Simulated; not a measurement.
# Collinear magnetic orders of EuCuAs

Wanted: the moments of EuCuAs and the energy of each order that was tried.

Program: an electronic-structure code. Level of theory: PBEsol with U = 6 eV on Eu f; plane-wave spin-polarised DFT, collinear, default PAW files, self-consistent single point. Results are calculated unless marked as measured.

**Measured values to reproduce.**

For EuCuAs, hexagonal BeZrSi-type (powder, zero field, 1.5 K), “Interplay between Magnetism and Topology: Large Topological Hall Effect in an Antiferromagnetic Topological Insulator, EuCuAs” (2023, pmc:10273232) gives, by powder neutron diffraction: moment (ordered moment per Eu2+ in the helical phase) 6.95 ± 0.02 μB [refined ordered moment in an incommensurate helical structure, not a collinear state].

Report form: the programs' logs are mostly left out.

## Step 1: The structure

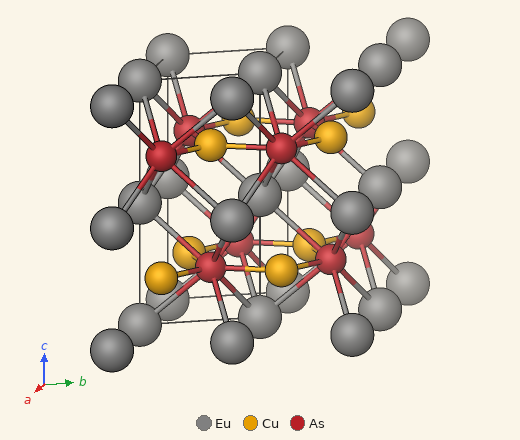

The cell as given, slightly off an axis (europium grey, copper orange, arsenic red). 2×2×1 cells are drawn. Bonds to atoms that aren't drawn are left out. Some periodic images of atoms are drawn too.

## Step 2: Run 1 (ferro ++)

The first start has every moment pointing the same way.

The input, input.yaml:

```yaml
crystal:
  lattice:
    - [4.1987926088, 0.0, 0.0]
    - [-2.0993963044, 3.6362610644, 0.0]
    - [0.0, 0.0, 8.33399635]
  atoms:
    - { symbol: Eu, position: [0.0, 0.0, 0.5], spin: 7.0 }
    - { symbol: Eu, position: [0.0, 0.0, 0.0], spin: 7.0 }
    - { symbol: Cu, position: [0.66666667, 0.33333333, 0.25] }
    - { symbol: Cu, position: [0.33333333, 0.66666667, 0.75] }
    - { symbol: As, position: [0.33333333, 0.66666667, 0.25] }
    - { symbol: As, position: [0.66666667, 0.33333333, 0.75] }
magnetization:
  spin_polarized: true
kpoints:
  mp_grid: { grid: [12, 12, 6] }
hamiltonian:
  xc: pbesol
  hubbard:
    sites: [{ species: Eu, l: f, u_eff: 6.0 }]
    projectors: ortho-atomic
scf:
  occupations: { method: fermi_dirac, width: 0.05 }
checkpoint:
  write: ground.run
  compress: false
  write_wavefunctions: false
  write_every: 100000
```

Command:

```console
$ dft run input.yaml --threads 4 --pin off --max-ram 8192MiB --backend cpu --events-out ev --progress --plain --runs-dir out
```

Elapsed: 72 s, on 4 threads of Arm Neoverse V2, shared host; peak memory 1.4 GiB; 4.5 min of CPU time.

Site moment by atom:

```csv
atom,site moment (μB)
Eu1,6.91
Eu2,6.91
Cu3,-0.02
Cu4,-0.02
As5,-0.04
As6,-0.04
```

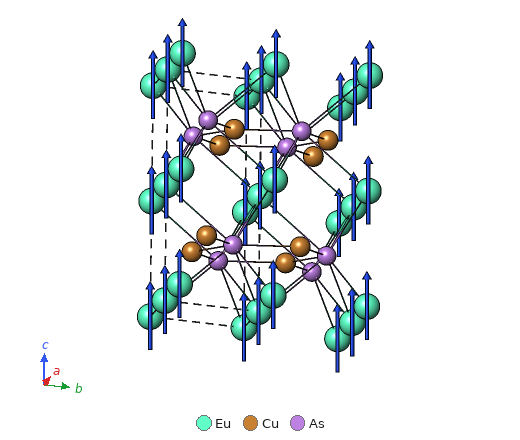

Site moment as arrows, the longest 6.91 μB. Up and down stand for the sign. Arrows give size and sign along the axis of quantisation, drawn up and down the page. Bonds to atoms that aren't drawn are left out. 2×2×1 cells are drawn. Some periodic images of atoms are drawn too.

The run ends ferromagnetic, with moments up to 6.91 μB.

## Step 3: Order 2, typed as antiferro +−

Now an order with opposed moments, at the same cutoff and smearing.

Changes to input.yaml since step 2:

```diff
@@ -7,3 +7,3 @@
     - { symbol: Eu, position: [0.0, 0.0, 0.5], spin: 7.0 }
-    - { symbol: Eu, position: [0.0, 0.0, 0.0], spin: 7.0 }
+    - { symbol: Eu, position: [0.0, 0.0, 0.0], spin: -7.0 }
     - { symbol: Cu, position: [0.66666667, 0.33333333, 0.25] }
@@ -28 +28,6 @@
   write_every: 100000
+output:
+  write_density: true
+  write_potential: true
+  elf: true
+  volumetric_format: npy
```

It took 96 s on 4 threads; peak memory 1.6 GiB; 6.3 min of CPU time.

Site moment by atom:

```csv
atom,site moment (μB)
Eu1,6.92
Eu2,-6.92
Cu3,0.00
Cu4,0.00
As5,0.00
As6,0.00
```

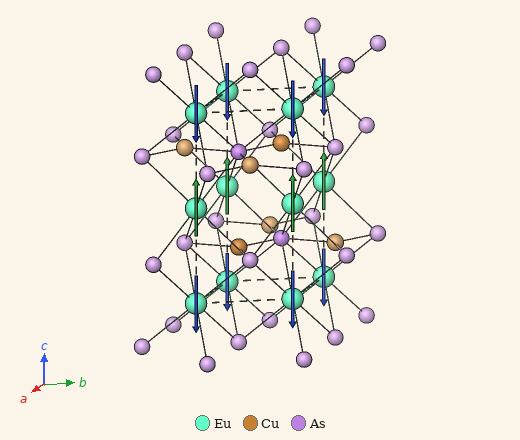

Site moment as arrows, the longest 6.92 μB. Up and down stand for the sign. Arrows give size and sign along the axis of quantisation, drawn up and down the page. The two directions have two colours. Some periodic images of atoms are drawn too.

The run ends antiferromagnetic, with moments up to 6.92 μB, 1.15 meV an atom above the first run in free energy.

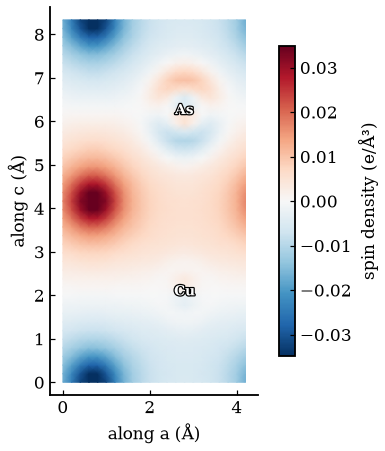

Spin density in the ac plane at fractional y = 0.333, with atoms of Cu and As within 0.2 Å of it.

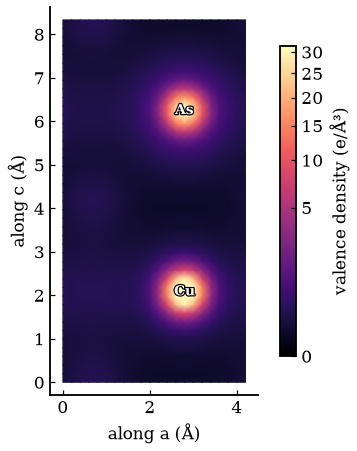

Valence density in the ac plane at fractional y = 0.333, with atoms of Cu and As within 0.2 Å of it. It is the smooth field of the valence electrons, not physical close to the nuclei. The colour scale is stretched toward low values.

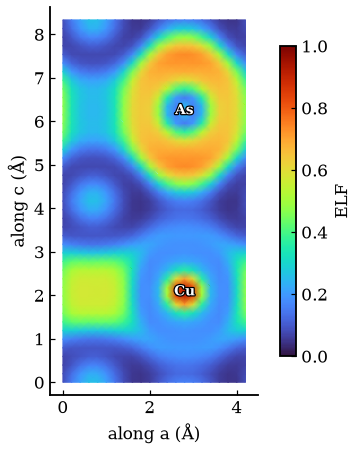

ELF in the ac plane at fractional y = 0.333, with atoms of Cu and As within 0.2 Å of it. It is the smooth field of the valence electrons, not physical close to the nuclei.

## Step 4: Start 3: antiferro q=(0,1/2,0) +−−+

Wavevectors q are in fractions of the reciprocal vectors of the first cell as typed.

This order needs a doubled cell of 12 atoms.

input.yaml, the sections that differ from step 3:

```yaml
crystal:
  lattice:
    - [4.1987926088, 0.0, 0.0]
    - [-4.1987926088, 7.2725221288, 0.0]
    - [0.0, 0.0, 8.33399635]
  atoms:
    - { symbol: Eu, position: [0.0, 0.0, 0.5], spin: 7.0 }
    - { symbol: Eu, position: [0.0, 0.5, 0.5], spin: -7.0 }
    - { symbol: Eu, position: [0.0, 0.0, 0.0], spin: -7.0 }
    - { symbol: Eu, position: [0.0, 0.5, 0.0], spin: 7.0 }
    - { symbol: Cu, position: [0.66666667, 0.166666665, 0.25] }
    - { symbol: Cu, position: [0.66666667, 0.666666665, 0.25] }
    - { symbol: Cu, position: [0.33333333, 0.333333335, 0.75] }
    - { symbol: Cu, position: [0.33333333, 0.833333335, 0.75] }
    - { symbol: As, position: [0.33333333, 0.333333335, 0.25] }
    - { symbol: As, position: [0.33333333, 0.833333335, 0.25] }
    - { symbol: As, position: [0.66666667, 0.166666665, 0.75] }
    - { symbol: As, position: [0.66666667, 0.666666665, 0.75] }
kpoints:
  mp_grid: { grid: [12, 6, 6] }
# magnetization, hamiltonian, scf, checkpoint: as in step 3
# output: removed
```

The job ended after 5 min (4 threads; peak memory 5.2 GiB).

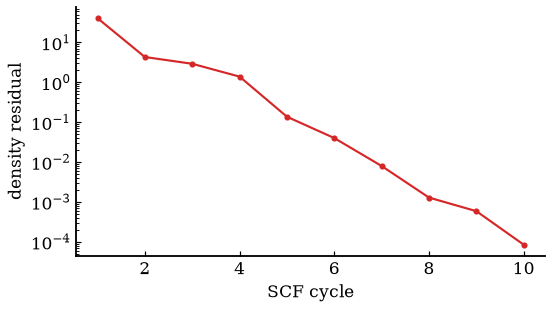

Residual by cycle in this run.

The run was cut off at its time limit.

After 10 cycles the residual stands at 8.4e-5.

The program's message: “Error: SIGTERM received: cancelled by the caller after 10 completed SCF iterations”

## Step 5: Start 4: antiferro q=(0,1/2,1/2) +−+−

The cell is doubled to 12 atoms to hold this order.

input.yaml, the sections that differ from step 4:

```yaml
crystal:
  lattice:
    - [4.1987926088, 0.0, 0.0]
    - [-4.1987926088, 7.2725221288, 0.0]
    - [-2.0993963044, 3.6362610644, 8.33399635]
  atoms:
    - { symbol: Eu, position: [0.0, 0.75, 0.5], spin: 7.0 }
    - { symbol: Eu, position: [0.0, 0.25, 0.5], spin: -7.0 }
    - { symbol: Eu, position: [0.0, 0.0, 0.0], spin: 7.0 }
    - { symbol: Eu, position: [0.0, 0.5, 0.0], spin: -7.0 }
    - { symbol: Cu, position: [0.66666667, 0.041666665, 0.25] }
    - { symbol: Cu, position: [0.66666667, 0.541666665, 0.25] }
    - { symbol: Cu, position: [0.33333333, 0.958333335, 0.75] }
    - { symbol: Cu, position: [0.33333333, 0.458333335, 0.75] }
    - { symbol: As, position: [0.33333333, 0.208333335, 0.25] }
    - { symbol: As, position: [0.33333333, 0.708333335, 0.25] }
    - { symbol: As, position: [0.66666667, 0.791666665, 0.75] }
    - { symbol: As, position: [0.66666667, 0.291666665, 0.75] }
kpoints:
  mp_grid: { grid: [12, 12, 12] }
# magnetization, hamiltonian, scf, checkpoint: as in step 4
```

Wall time 37 s (4 threads); peak memory 3.4 GiB.

The run ended with an error.

The program's message: “Error: memory limit exceeded: the `cold-start seed` phase needs 9.35 GiB against the run's memory maximum of 8.00 GiB; largest carriers: wavefunctions 5.81 GiB, hubbard atomic tables 2.99 GiB, unmodel …”

The program's reason: memory limit exceeded: the `cold-start seed` phase needs 9.35 GiB against the run's memory maximum of 8.00 GiB.

## Step 6: Run 5 (antiferro q=(0,0,1/2) +−+−)

The cell is doubled to 12 atoms to hold this order.

input.yaml, the sections that differ from step 5:

```yaml
crystal:
  lattice:
    - [4.1987926088, 0.0, 0.0]
    - [-2.0993963044, 3.6362610644, 0.0]
    - [0.0, 0.0, 16.6679927]
  atoms:
    - { symbol: Eu, position: [0.0, 0.0, 0.25], spin: 7.0 }
    - { symbol: Eu, position: [0.0, 0.0, 0.75], spin: -7.0 }
    - { symbol: Eu, position: [0.0, 0.0, 0.0], spin: 7.0 }
    - { symbol: Eu, position: [0.0, 0.0, 0.5], spin: -7.0 }
    - { symbol: Cu, position: [0.66666667, 0.33333333, 0.125] }
    - { symbol: Cu, position: [0.66666667, 0.33333333, 0.625] }
    - { symbol: Cu, position: [0.33333333, 0.66666667, 0.375] }
    - { symbol: Cu, position: [0.33333333, 0.66666667, 0.875] }
    - { symbol: As, position: [0.33333333, 0.66666667, 0.125] }
    - { symbol: As, position: [0.33333333, 0.66666667, 0.625] }
    - { symbol: As, position: [0.66666667, 0.33333333, 0.375] }
    - { symbol: As, position: [0.66666667, 0.33333333, 0.875] }
kpoints:
  mp_grid: { grid: [12, 12, 3] }
# magnetization, hamiltonian, scf, checkpoint: as in step 5
```

Elapsed: 4.9 min, on 4 threads; peak memory 2.9 GiB.

The run was cut off at its time limit.

The program's message: “Error: SIGTERM received: cancelled by the caller after 8 completed SCF iterations”

## Step 7: Energies of the orders

Lowest of the starts tried; no proof of the ground state. Ranking, by row:

```csv
typed order,final state,order kept,energy over the lowest (meV an atom),energy (meV a magnetic atom),largest moment (μB),net moment (μB a cell),atoms
ferro ++,ferromagnetic,yes,0,0,6.909,14.04,6
antiferro +-,antiferromagnetic,yes,1.152,3.455,6.916,0,6
```

## Step 8: Outcome

```json
{
  "lowest state found": "ferromagnetic (typed ferro ++)",
  "largest site moment in that state": "6.91 μB",
  "net moment a cell in that state": "14.0 μB",
  "next state": "antiferromagnetic, 3.45 meV a magnetic atom higher"
}
```

**Reading.** Of the runs that finished, the ferromagnetic state from the start «ferro ++» lies lowest, with moments up to 6.91 μB, 3.5 meV a magnetic atom below the next, an antiferromagnetic state. The moments on Eu change by no more than 1 % between the orders, so they keep their size. Not in the ranking, since the run did not finish: «antiferro q=(0,1/2,0) +−−+», «antiferro q=(0,1/2,1/2) +−+−» and «antiferro q=(0,0,1/2) +−+−».

**Limits.** Only free energies at a smearing of 0.05 eV are compared; with states at the Fermi level the differences shift at zero width. Only the starts of this study were tried, which is no proof of the ground state: further patterns and wavevectors are not in the ranking. Computed site moments are spin alone, inside a sphere; measured ones hold the orbital part as well. The cell is a computed entry of a database, at its computed volume; whether it is the phase that this substance takes at low temperature was not checked, so the results belong to this structure alone. The 4f shell is half filled, so it carries no orbital moment to first order.

Comparison with the measured values:

```
        quantity  measured  PBEsol with U = 6 eV on Eu f
moment (Eu) (μB)      6.95                 6.91 (-0.6 %)
```

Measured values from pmc:10273232 (2023).

**Verdict.** The moment is off by -0.6 %. No cell relaxation is part of this session.

[Logs and program files are shortened in this print: banners, set-up blocks, solver, clock and traceback lines can be left out without a mark of their own.]

[Logs are printed without paths, hosts, clocks, repeated set-up lines and the standing remarks that a program may print on its own settings, such as how far it seeks lower states.]

[Hosts, paths, dates, database ids (printed as entryN), source tags and the programs' standing remarks are cut or masked in the printed files.]

[Where a cell is said to come from a database of computed structures, the database is the Materials Project.]
